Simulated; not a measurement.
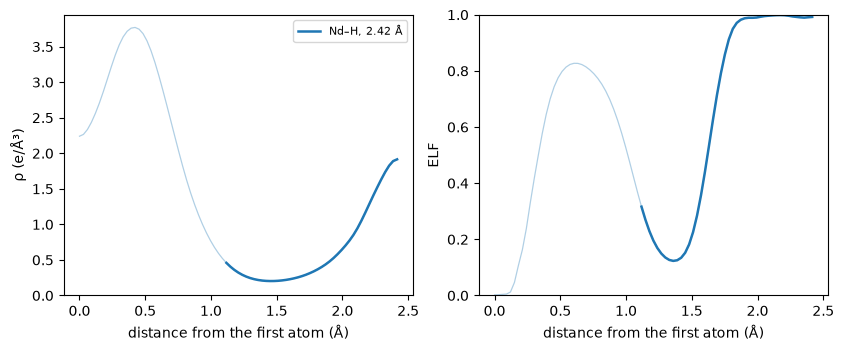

*NdH2. Valence charge density (pseudo) and ELF along straight lines between neighbouring atoms. Thin, pale parts lie inside the atomic spheres.*

Space group Fm-3m; the SCF solution may not be the lowest one; no Hubbard U on the f states and no spin–orbit coupling; spin-polarised.

Theory: Kohn-Sham DFT of a periodic cell, RPBE, built-in PAW.

The density is the valence pseudo-density of a PAW calculation; it isn't the true density close to the nuclei.

What can be read from the curves?

Answer. Nd–H (2.42 Å): ρ is about 0.32 e/Å³ halfway; the ELF climbs to about 1 towards the hydrogen.

The RPBE cell relaxation behind this (3 atoms in its input) needed 6.3 s (wall time) on 2 threads of AMD EPYC 7R43 (Zen 3), with a peak memory of 0.4 GiB. The host was shared, and the program was a development build.
